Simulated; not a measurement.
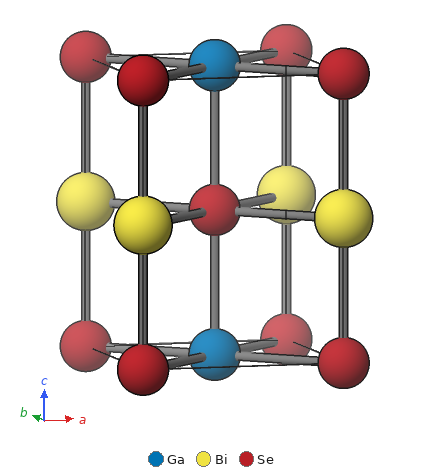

Shown here is a ball-and-stick view of the crystal, taken slightly off an axis. The lines enclose the conventional unit cell; boundary atoms appear with their images. Cell: a = 4.23 Å, b = 4.23 Å, c = 5.90 Å, α = 90.00°, β = 90.00°, γ = 90.00°.

The structure was taken from a structure type filled with these elements by a generator (whether the compound takes this form wasn't checked). Earlier steps of the study, as a rule a relaxation of our own, may have changed the cell and positions, so they can lie some per cent off the listed ones. It went into a calculation with the program.

Give a description of the structure.

Formula: GaBiSe2. Its lattice is primitive tetragonal, its space group P4/mmm (No. 123). Counting shared atoms by their share gives 1 Ga, 1 Bi, 2 Se, or 4 atoms. Each Ga atom is coordinated by six Se in an octahedral arrangement at about 2.9 Å. Each Bi atom is coordinated by six Se in an octahedral arrangement at about 2.9 Å. Se takes two kinds of site: 1a with four Ga and two Bi in an octahedral arrangement (about 3.0 Å to Ga, 2.9 Å to Bi); 1d with four Bi and two Ga in an octahedral arrangement (about 3.0 Å to Bi, 2.9 Å to Ga). The bonds build a three-dimensional framework.

Calculation details: DFT PBE, scalar-relativistic, plane waves, PAW; plane-wave cutoff 420 eV, k-point mesh 12×12×8, Gaussian smearing of 0.1 eV, no spin polarisation.

How large a gap does the method give, if there is one?

A metal: bands cross the Fermi level.

Give the Bader charge of each element.

Ga +0.59 e; Bi +0.89 e; Se -0.74 e.

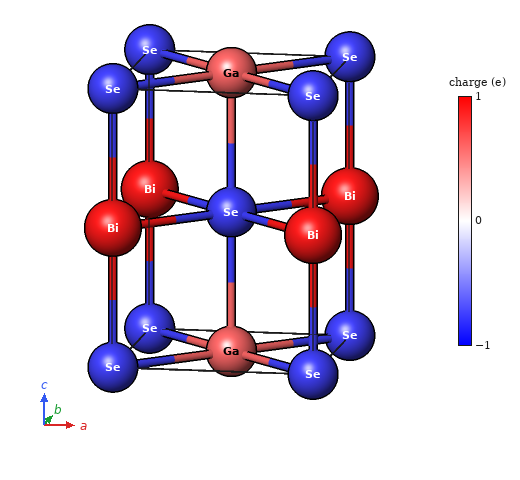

The atoms coloured by those charges. The run's cell of 4 atoms is drawn.

Is the structure relaxed at this level of theory?

Yes. All forces vanish to within 0.01 eV/Å. The pressure is 0.0 GPa, close to zero.

The PBE single point behind this (4 atoms in its input) needed 2.9 min of wall time on one thread of Intel Xeon at 2.5 GHz (Skylake/Cascade Lake), with a peak memory of 0.86 GiB. Launch command: `dft run input.yaml --threads 1 --pin off --max-ram 2560MiB --backend cpu --events-out ev --progress --plain --runs-dir out`. The host was shared, and the program was a development build.
